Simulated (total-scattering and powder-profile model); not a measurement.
# Which structure has these distances?

The pair distribution function below belongs to a cubic compound of calcium and selenium in the ratio 1 : 1. It was computed for X-rays, with data up to Q = 30 Å⁻¹. What is the structure, and how long is the edge of its cell?

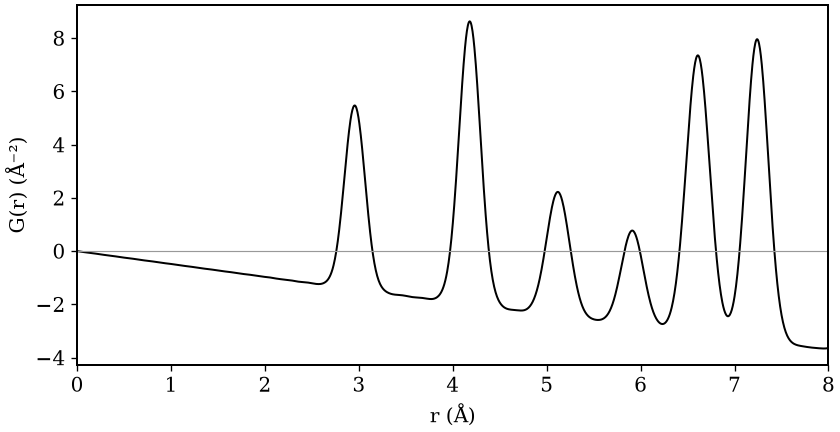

**Solution.** The first three peaks stand at 2.96 Å, 4.18 Å and 5.12 Å, in the ratio 1 : 1.41 : 1.73. For a compound AB the common cubic types give 1 : √2 : √3 (rock salt), 1 : 1.63 : 1.91 (zinc blende) and 1 : 1.15 : 1.63 (caesium chloride), so this is rock salt. The edge is a = 2r₁ = 5.92 Å; the structure of CaSe used for the curve has 5.912 Å.
